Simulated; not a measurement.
# From density of states to photoemission: ZrPt₃

ZrPt₃ (space group Pm3̄m, No. 221); a = 3.990 Å. Computed with r²SCAN (a plane-wave cutoff of 500 eV and 8 × 8 × 8 k-points); the density of states was taken on 12 × 12 × 12 k-points. Each shell's density of states is weighted with its atomic cross section and its angular factor (unpolarised light, analyser at 60°) and broadened (Gaussian of 0.2 eV, Lorentzian of 0.1 eV growing by 0.08 eV per eV of depth).

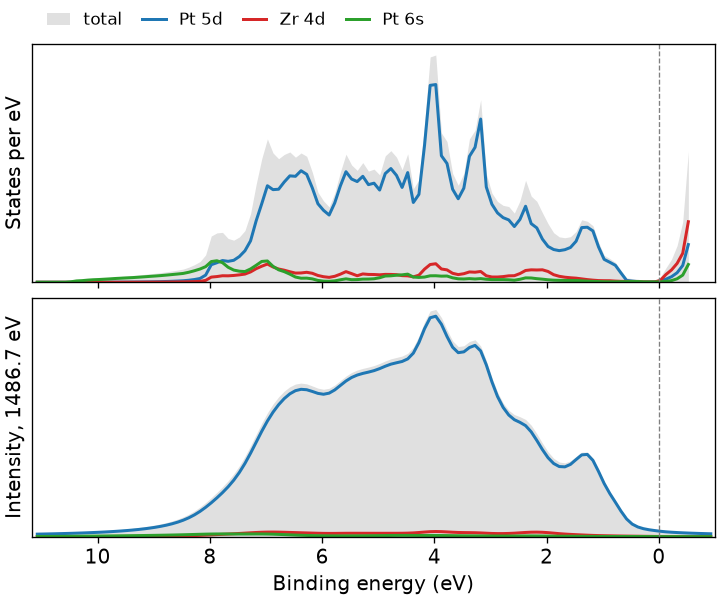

Of the filled states in the plot 79 % are Pt 5d, but they give 96 % of the intensity that these states yield at 1486.7 eV, since their cross section per electron is the larger one. In the plot the spectrum peaks at 1.3 eV (Pt 5d, 97 %), 3.3 eV (Pt 5d, 97 %), 4.0 eV (Pt 5d, 97 %) and 6.4 eV (Pt 5d, 96 %).

Measured spectra hold satellites and a background too, and their peaks are shifted by self-energy effects. Spin–orbit coupling is left out; with Pt it would split and shift some states.

Run time: 23 s on 4 threads of AMD EPYC 7R43 (Zen 3), shared host (SCF, states at listed k-points, bands and DOS, r2SCAN, ZrPt3, 4 atoms, k-mesh 8×8×8, cutoff 500 eV, dense mesh 12×12×12).
